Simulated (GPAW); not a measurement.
# Quasiparticle gap of LiBr (P6_3mc) in GPAW

Aim: the G0W0 gap of LiBr (P6_3mc) on LDA, step by step.

Program: GPAW 26.7.0. Level of theory: LDA and many-body steps on it, plane waves. Results are calculated unless marked as measured.

## Step 1: The starting structure

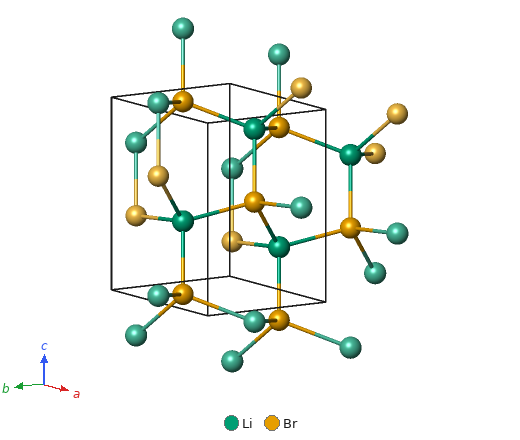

Start, viewed from a free direction; lithium teal, bromine orange. 2×1×1 cells are drawn. Some periodic images of atoms are drawn too.

The cell and positions are those that the Materials Project relaxed with its own functionals (PBE, PBE+U or r2SCAN), kept fixed. This is not the form that LiBr usually takes at ambient conditions.

## Step 2: Ground state

This step: GPAW 26.7.0; DFT, LDA, plane waves, PAW.

The ground-state density comes first.

Contents of run.py:

```python
import json
import numpy as np
from gpaw.mpi import world
from ase import Atoms
from gpaw import GPAW, PW, FermiDirac

atoms = Atoms(['Li', 'Li', 'Br', 'Br'],
    cell=[[4.1398709784, 0.0000000000, 0.0000000000],
      [-2.0699354892, 3.5852334357, 0.0000000000],
      [0.0000000000, 0.0000000000, 6.6932914900]],
    scaled_positions=[[0.6666666667, 0.3333333333, 0.8768752400],
      [0.3333333333, 0.6666666667, 0.3768752400],
      [0.6666666667, 0.3333333333, 0.4981227600],
      [0.3333333333, 0.6666666667, 0.9981227600]],
    pbc=(True, True, True))
calc = GPAW(mode=PW(600),
    xc='LDA',
    kpts={'size': (6, 6, 4), 'gamma': True},
    occupations=FermiDirac(0.001),
    nbands=-8,
    convergence={'density': 1e-6, 'bands': -3},
    maxiter=100,
    txt='gs.txt')
atoms.calc = calc
res = {'energy': atoms.get_potential_energy()}
kpts = calc.get_ibz_k_points()
res['kpts'] = kpts
res['eigenvalues'] = [calc.get_eigenvalues(kpt=k) for k in range(len(kpts))]
res['n_electrons'] = calc.get_number_of_electrons()
calc.write('gs.gpw')

if world.rank == 0:
    with open('result.json', 'w') as f:
        json.dump(res, f, default=lambda x: x.tolist())
```

Command:

```sh
mpirun -n 4 gpaw python run.py
```

Numbers of over 12 decimals in the logs are rounded to 6 here.

The program printed:

```text
__  _  _
 | _ |_)|_||  |
 |__||  | ||/\| - 26.7.0

Input parameters:
  mode=PW(ecut=600.0),
  convergence={'density': 1e-06, 'bands': -3},
  kpts=MonkhorstPack(size=(6, 6, 4), gamma=True),
  maxiter=100,
  nbands=-8,
  occupations=Occupations(name='fermi-dirac', width=0.001, fixmagmom=False),
  xc=XC(name='LDA')
  [... matrices ...]
Diagonalizing LCAO Hamiltonian
Converting LCAO to pw mode

        Br
            Li

            Br
        Li

Atoms  # Å, Bohr magnetons
|   | symbol |         x |        y |        z |    initial magnetic moments |
| 0 |     Li |  2.069935 | 1.195078 | 5.869182 | ( 0.0000,  0.0000,  0.0000) |
| 1 |     Li | -0.000000 | 2.390156 | 2.522536 | ( 0.0000,  0.0000,  0.0000) |
| 2 |     Br |  2.069935 | 1.195078 | 3.334081 | ( 0.0000,  0.0000,  0.0000) |
| 3 |     Br | -0.000000 | 2.390156 | 6.680727 | ( 0.0000,  0.0000,  0.0000) |

Unit cell  # Å
| periodic |         x |        y |        z |  lengths |     angles |
|      yes |  4.139871 | 0.000000 | 0.000000 | 4.139871 |  90.000000 |
|      yes | -2.069935 | 3.585233 | 0.000000 | 4.139871 |  90.000000 |
|      yes |  0.000000 | 0.000000 | 6.693291 | 6.693291 | 120.000000 |

Number of symmetries: 6
Symmetry operations  # r_c * U_cc + t_c -> r_c
|   | kind |            matrix            |
| 0 |  σ   |  1, 1, 0,  0,-1, 0,  0, 0, 1 |
| 1 |  E   |  1, 0, 0,  0, 1, 0,  0, 0, 1 |
| 2 |  C3  |  0, 1, 0, -1,-1, 0,  0, 0, 1 |
| 3 |  σ   |  0,-1, 0, -1, 0, 0,  0, 0, 1 |
| 4 |  σ   | -1, 0, 0,  1, 1, 0,  0, 0, 1 |
| 5 |  C3  | -1,-1, 0,  1, 0, 0,  0, 0, 1 |

BZ-sampling:
  Number of BZ points: 144
  Number of IBZ points: 24

  Monkhorst-Pack size: [6, 6, 4]
  Monkhorst-Pack shift: [0.083333, 0.083333, 0.125]

K-points  # in reciprocal-cell coordinates
|     |                                coordinates |     weight |
|   0 | (  0.00000000,   0.00000000,   0.00000000) | 0.00694444 |
|   1 | (  0.00000000,   0.00000000,   0.25000000) | 0.01388889 |
|   2 | (  0.00000000,   0.00000000,   0.50000000) | 0.00694444 |
|   3 | (  0.16666667,   0.00000000,  -0.25000000) | 0.04166667 |
|   4 | (  0.16666667,   0.00000000,   0.00000000) | 0.04166667 |
|   5 | (  0.16666667,   0.00000000,   0.25000000) | 0.04166667 |
|   6 | (  0.16666667,   0.00000000,   0.50000000) | 0.04166667 |
|   7 | (  0.33333333,  -0.16666667,   0.00000000) | 0.04166667 |
|   8 | (  0.33333333,  -0.16666667,   0.25000000) | 0.08333333 |
|   9 | (  0.33333333,  -0.16666667,   0.50000000) | 0.04166667 |
| ... |                                            |            |
|  23 | (  0.50000000,   0.50000000,   0.50000000) | 0.02083333 |

Plane wave coefficients: 3348
Cutoff: 600.0 eV

Spin-components: 1 (collinear spins)
Bands:           16
Projectors:      16
Spin-degeneracy: 2
Datatype:        complex128

  Storage: CPU
  Wave functions: 20_551_680 bytes (5_137_920 per core)
  Projectors: 26_974_080 bytes (6_743_520 per core)
  [... matrices ...]
Parallelization:
  kpt:    4
  domain: 1
  band:   1

Density:
  Valence electrons: 16.0
  Components: 1
  Grid points: [24 24 40]
  Charge: 0.0  # |e|

Potential:
  Grid points: [24 24 40]

species:
  Li:
    name:    Lithium
    Z:       3.0
    valence: 1
    core:    2
    charge:  0.0  # [|e|]
    compensation charges:
      type: gauss
      rc: 0.33  # [Å]
      lmax: 2
    cutoffs:
      filter: 1.91  # [Å]
      core: 2.55  # [Å]
    projectors
    | kind |    occ | energy [eV] | rcut [Å] |
    |   2s |  1.000 |      -2.874 |    1.058 |
    |   2p |  0.000 |      -1.126 |    1.058 |
    |    s |        |      24.338 |    1.058 |

    Using partial waves for Li as LCAO basis

  Br:
    name:    Bromine
    Z:       35.0
    valence: 7
    core:    28
    charge:  0.0  # [|e|]
    compensation charges:
      type: gauss
      rc: 0.35  # [Å]
      lmax: 2
    cutoffs:
      filter: 1.98  # [Å]
      core: 2.38  # [Å]
    projectors
    | kind |    occ | energy [eV] | rcut [Å] |
    |   4s |  2.000 |     -20.306 |    1.111 |
    |   4p |  5.000 |      -8.003 |    1.111 |
    |    s |        |       6.906 |    1.111 |
    |    p |        |      19.208 |    1.111 |
    |    d |        |       0.000 |    1.111 |

    Using partial waves for Br as LCAO basis

Reference energy: -142024.306368  # eV

eigensolver:
  PPCG
  Converge bands: -3
  niter=2

density mixing:
  MSR1-Mixer
  Pratt-step length: 0.05
  Maximum mixing coefficient: 0.75
  Old densities: 10
  SVD Regularization: 0.005
  Good broyden scale: 1.0
  Trust region scale: 1.0
  Backstep threshold: 4.0
  History deletion threshold: 6.0
  Fourier metric: weight=20.0, sigma=0.015

occupation numbers:
  Fermi-Dirac:
    width: 0.0010  # eV

poisson solver:
  ecut: 4800.0  # eV

xc functional:
  name: None

Initialization done in: 0.715 s

convergence criteria:
- Maximum integral of absolute [dens]ity change: 1e-06 electrons / valence electron
- Maximum [total energy] change in last 3 cyles: 0.0005 eV / valence electron
- Maximum integral of absolute [eigenst]ate change: 4e-08 eV^2 / valence electron
maximum number of iterations: 100

SCF iterations
|iter     |     time |      energy | eigst |  dens |
|iter:   1|  |  -14.559699 | +0.57 |       |
|iter:   2|  |  -14.553180 | -1.00 | -1.20 |
|iter:   3|  |  -14.509377 | -1.76 | -1.22 |
|iter:   4|  |  -14.509396 | -2.63 | -1.81 |
|iter:   5|  |  -14.509442c| -3.73 | -2.44 |
|iter:   6|  |  -14.509445c| -5.01 | -2.91 |
|iter:   7|  |  -14.509445c| -5.61 | -4.16 |
|iter:   8|  |  -14.509445c| -6.91 | -4.60 |
|iter:   9|  |  -14.509445c| -7.75c| -5.80 |
|iter:  10|  |  -14.509445c| -8.42c| -6.40c|

Converged in 10 steps
SCF loop duration: 3.635 s (0.363 s/step)
Energy contributions relative to reference atoms: (reference = -142024.306368)
  [... matrices ...]
Energy contributions:
  Kinetic:          18.051438
  Coulomb:         -18.837470
  Zero:             -0.025946
  External:          0.000000
  Xc:              -13.697467
  Entropy:          -0.000000
  Spinorbit:         0.000000
  ----------------------------
  Free energy:     -14.509445
  Extrapolated:    -14.509445

dipole moment: (0.000000, 0.000000, 27.494764)  # |e|*Ang

Fermi level: 1.140
Eigenvalues  # (at kpt = [0.000, 0.000, 0.000])
| band index |      eig [eV] | occ [0-2] |
|          0 |       -13.935 |     2.000 |
|          1 |       -13.667 |     2.000 |
|          2 |        -3.209 |     2.000 |
|          3 |        -1.376 |     2.000 |
|          4 |        -1.376 |     2.000 |
|          5 |        -1.019 |     2.000 |
|          6 |        -1.019 |     2.000 |
|          7 |        -0.978 |     2.000 |
|          8 |         3.654 |     0.000 |
|          9 |         5.687 |     0.000 |
|         10 |         7.466 |     0.000 |
|         11 |         7.466 |     0.000 |
|         12 |         7.841 |     0.000 |
|         13 |         8.424 |     0.000 |
|         14 |         8.424 |     0.000 |
|         15 |         8.933 |     0.000 |

Gap: 4.632 eV
Transition (v -> c):
  (s=0, k=0, n=7, [0.00, 0.00, 0.00]) -> (s=0, k=0, n=8, [0.00, 0.00, 0.00])
No difference between direct/indirect transitions
# Writing to gs.gpw (mode='')
  [... matrices ...]
```

Elapsed: 5.8 s, on 4 MPI ranks of Arm Neoverse V2, shared host; peak memory 0.71 GiB; 23 s of CPU time.

This step gave:

```yaml
total_energy: -14.51 eV
gap: 4.632 eV
k_of_the_valence_top: 0, 0, 0
k_of_the_conduction_bottom: 0, 0, 0
least_direct_gap: 4.632 eV
```

The gap is direct, at Γ.

## Step 3: Empty states on the mesh, 3×3×2 mesh, 344 bands

The sums over transitions need many empty states on a uniform mesh; this step solves for them.

Contents of run.py:

```python
import json
import numpy as np
from gpaw.mpi import world
from gpaw import GPAW

calc = GPAW('gs.gpw').fixed_density(kpts={'size': (3, 3, 2), 'gamma': True},
    parallel={'domain': 1, 'band': 1},
    txt='nscf.txt')
calc.diagonalize_full_hamiltonian(nbands=344)
calc.write('full.gpw', mode='all')
res = {}
kpts = calc.get_ibz_k_points()
res['kpts'] = kpts
res['eigenvalues'] = [calc.get_eigenvalues(kpt=k) for k in range(len(kpts))]
res['n_electrons'] = calc.get_number_of_electrons()

if world.rank == 0:
    with open('result.json', 'w') as f:
        json.dump(res, f, default=lambda x: x.tolist())
```

Command:

```sh
mpirun -n 4 gpaw python run.py
```

The program printed:

```text
Diagonalizing LCAO Hamiltonian
Converting LCAO to pw mode
convergence criteria:
- Maximum integral of absolute [eigenst]ate change: 4e-08 eV^2 / valence electron
maximum number of iterations: 100

SCF iterations
|iter     |     time |      energy | eigst |  dens |
|iter:   1|  |             | +0.56 |       |
|iter:   2|  |             | -1.01 |       |
|iter:   3|  |             | -1.55 |       |
[...]
|iter:   9|  |             | -6.36 |       |
|iter:  10|  |             | -6.99 |       |
|iter:  11|  |             | -7.95c|       |
SCF steps: 11
  __  _  _
 | _ |_)|_||  |
 |__||  | ||/\| - 26.7.0

Input parameters:
  mode=PW(ecut=600.0),
  convergence={'density': 1e-06, 'bands': -3},
  gpts=array([24, 24, 40]),
  kpts=MonkhorstPack(size=(3, 3, 2), gamma=True),
  maxiter=100,
  nbands=16,
  occupations=Occupations(name='fermi-dirac', width=0.001, fixmagmom=False),
  parallel={'domain': 1, 'band': 1},
  xc=XC(name='LDA')
Matrix size: 3345x3345
# Writing to full.gpw (mode='all')
  [... matrices ...]

timing:  # [seconds]
  Total: 57.339  # ━━━━━━━━━━━━━━━━━━━━━━━━━━━━━━━━━━━━━━━━━━━━━━━━━━━━━━━━━━
```

The job ended after 61 s (4 MPI ranks; peak memory 3.5 GiB).

This step gave:

```yaml
gap: 4.632 eV
k_of_the_valence_top: 0, 0, 0
k_of_the_conduction_bottom: 0, 0, 0
least_direct_gap: 4.632 eV
k_points_computed: 6
lowest_point_of_the_top_converged_band_above_the_valence_top: 126.0476 eV
```

On this mesh the gap is 4.632 eV.

## Step 4: Screening and self-energy, 3×3×2 mesh, 155 bands, screening to 78 eV

G0W0 replaces the xc potential by the self-energy, built once from these orbitals. Only a window of levels is corrected, while the sums run over the empty bands that the input names.

This step: G0W0 on LDA, plane waves, PAW.

Contents of run.py:

```python
import json
import numpy as np
from gpaw.mpi import world
from gpaw.response.g0w0 import G0W0

gw = G0W0('full.gpw',
    filename='gw',
    kpts=[0],
    bands=(6, 10),
    ecut=78,
    nbands=155,
    integrate_gamma='WS',
    ppa=True)
gw.calculate()
res = {mode: {k: v for k, v in r.items() if k != 'sigma_eskwn'}
       for mode, r in gw.all_results.items()}

if world.rank == 0:
    with open('result.json', 'w') as f:
        json.dump(res, f, default=lambda x: x.tolist())
```

Command:

```sh
mpirun -n 4 gpaw python run.py
```

The program printed:

```text
Using integrator: PointIntegrator
FrequencyGridDescriptor(from 0.000+0.000j to 0.000+27.211j eV, 2 points)
Nonperiodic BCs:  [False False False]
Using integrator: PointIntegrator
FrequencyGridDescriptor(from 0.000+0.000j to 0.000+27.211j eV, 2 points)
Nonperiodic BCs:  [False False False]
  ___  _ _ _
 |   || | | |
 | | || | | |
 |__ ||_____|
 |___|

BZ k-points: Symmetries present (total): 6

  [... matrices ...]
18 k-points: 3 x 3 x 2 Monkhorst-Pack grid + [0.000000,0.000000,1/4]
6 k-points in the irreducible part of the Brillouin zone
       k-points in crystal coordinates                weights
   0:     0.00000000    0.00000000    0.00000000          1/18
   1:     0.00000000    0.00000000    0.50000000          1/18
   2:     0.33333333    0.00000000    0.00000000          6/18
   3:     0.33333333    0.00000000    0.50000000          6/18
   4:     0.33333333    0.33333333    0.00000000          2/18
   5:     0.33333333    0.33333333    0.50000000          2/18

Distributing spins, k-points and bands (1 x 1 x 4) over 4 processes
Number of blocks: 1

Quasi particle states:
k-points (IBZ indices): [0]
Band range: (6, 10)
  [... matrices ...]
Computational parameters:
Plane wave cut-off: 78 eV
Number of bands: 155
Coulomb cutoff: None
Broadening: 0.1 eV

fxc modes: GW
Kernel: RPA
Using Godby-Needs plasmon-pole approximation:
  Fitting energy: i*E0, E0 = 1.000 Hartree
Summing all q:

Calculating screened Coulomb potential
No Coulomb truncation
FrequencyGridDescriptor(from 0.000+0.000j to 0.000+27.211j eV, 2 points)
Removing empty qpoint cache files...

Calculating chi0 body with:
    Ground state adapter containing:
    Number of spins: 1
    Number of kpoints: 18
    Number of irreducible kpoints: 6
    Number of completely occupied states: 8
    Number of partially occupied states: 8
    Occupied states memory: 2.8125 M / cpu

    Linear response parametrization:
    q_c: [0.0, 0.0, 0.0]
    Number of frequency points: 2
    Planewave cutoff: 78.0
    Number of bands: 155
    Number of planewaves: 147
    Broadening (eta): 1e-06
    comm.size: 4
    kncomm.size: 4
    blockcomm.size: 1

    Memory estimate of potentially large arrays:
        chi0_wGG: 0.659454 M / cpu
Integrating chi0 body.

Symmetries of q_c:
    Direct symmetries (Uq -> q): 6
    Indirect symmetries (TUq -> q): 6
In total 12 allowed symmetries.

  [... matrices ...]
6 groups of equivalent kpoints. 66.666667% reduction.

Integral kind: response function
Integrating chi0 head and wings.

Symmetries of q_c:
    Direct symmetries (Uq -> q): 6
    Indirect symmetries (TUq -> q): 6
In total 12 allowed symmetries.

  [... matrices ...]
6 groups of equivalent kpoints. 66.666667% reduction.

Integral kind: response function wings

Calculating chi0 body with:
    Ground state adapter containing:
    Number of spins: 1
    Number of kpoints: 18
    Number of irreducible kpoints: 6
    Number of completely occupied states: 8
    Number of partially occupied states: 8
    Occupied states memory: 2.8125 M / cpu

    Linear response parametrization:
[... the further q-points ...]

Results:
f:      Occupation numbers
eps:     KS-eigenvalues [eV]
vxc:     KS vxc [eV]
exx:     Exact exchange [eV]
sigma:   Self-energies [eV]
dsigma:  Self-energy derivatives
Z:       Renormalization factors
qp:      QP-energies [eV]

k-point 0 (0): (0.000, 0.000, 0.000)                GW
band       f     eps     vxc     exx   sigma  dsigma       Z      qp
                                                                   GW
   6   1.000  -1.019 -16.290 -19.859   1.917  -0.220   0.820  -2.374
   7   1.000  -0.978 -16.320 -19.825   1.887  -0.220   0.820  -2.304
   8   0.000   3.654  -9.031  -4.773  -2.958  -0.169   0.856   4.766
   9   0.000   5.687  -9.070  -4.486  -3.110  -0.176   0.851   6.940
```

It took 16 s on 4 MPI ranks; peak memory 1.3 GiB; 62 s of CPU time.

Numbers from this step:

```yaml
g0w0_gap_on_the_points_computed: 7.071 eV
least_direct_g0w0_gap_on_the_computed_points: 7.071 eV
z_at_the_valence_top: 0.8200
z_at_the_conduction_bottom: 0.8555
starting_gap_on_the_mesh: 4.632 eV
k_of_the_valence_top: 0, 0, 0
k_of_the_conduction_bottom: 0, 0, 0
```

The gap on the mesh goes from 4.63 eV to 7.07 eV, a correction of +2.44 eV.

Limits: finite bands, cutoff and mesh; no spin-orbit coupling; coarse k mesh. v1 is the top filled band, c1 the lowest empty one. The levels before and after the correction (eV, zero at the valence-band top of each column):

|  | conduction bottom | valence top |
| --- | --- | --- |
| Kohn-Sham | 4.63 | 0.00 |
| G0W0 | 7.07 | 0.00 |

|  | level | energy (eV) |
| --- | --- | --- |
| Kohn-Sham | Γ v2 | -0.042 |
| Kohn-Sham | Γ v1 | 0.000 |
| Kohn-Sham | Γ c1 | 4.632 |
| Kohn-Sham | Γ c2 | 6.664 |
| G0W0 | Γ v2 | -0.070 |
| G0W0 | Γ v1 | 0.000 |
| G0W0 | Γ c1 | 7.071 |
| G0W0 | Γ c2 | 9.244 |

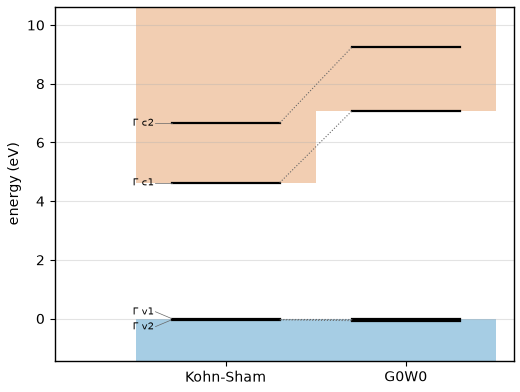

Levels before and after the correction. Shaded: valence and conduction bands.

## Step 5: Where the time went

Times are wall times on 4 MPI ranks of Arm Neoverse V2, shared host, good to a factor of about two.

| step | time | share | memory (GiB) |
| --- | --- | --- | --- |
| ground state | 5.8 s | 7 % | 0.71 |
| empty states on the mesh | 61 s | 74 % | 3.5 |
| screening and self-energy | 16 s | 19 % | 1.3 |

## Step 6: Outcome

```yaml
lda_gap: 4.63 eV, direct
g0w0_gap_on_the_mesh: 7.07 eV
gw_settings: 3×3×2 mesh, 155 bands, screening to 78 eV, Godby-Needs plasmon pole
known_limits: not at the basis limit; no spin-orbit coupling; coarse k mesh
```

In words: G0W0 moves the gap on the mesh from 4.63 eV to 7.07 eV (+2.44 eV), with Z of 0.82 and 0.86 at the edges. Only 1 of the mesh's irreducible points was corrected, so a valley elsewhere could overtake. The dearest step here is «empty states on the mesh». Bands and cutoff are finite, so the gap is not at the basis limit. The miss can reach some tenths of an eV and take either sign; the mesh is an error of its own. These stock PAW sets were not made for GW; the filled d or f shell of Br lies in the frozen core, which bears on start and correction. In the G0W0 run levels were corrected at 1 k point alone, so a gap called «on the mesh» is the least over those, and an edge elsewhere would be missed. The 3×3×2 mesh is coarse for this cell, which bears on the long-range parts of exchange and screening. The many-body steps are scalar-relativistic: spin-orbit coupling is not in them.

[Paths, hosts, dates, memory and timing lines, banners, echoed tables and standing remarks are left out of the program output.]

[Logs are printed without paths, hosts, clocks, repeated set-up lines and the standing remarks that a program may print on its own settings, such as how far it seeks lower states.]

[Runs of the session that timed out or met a known fault of the program may be left out.]

[Hosts, paths, dates, database ids (printed as entryN), source tags and the programs' standing remarks are cut or masked in the printed files.]
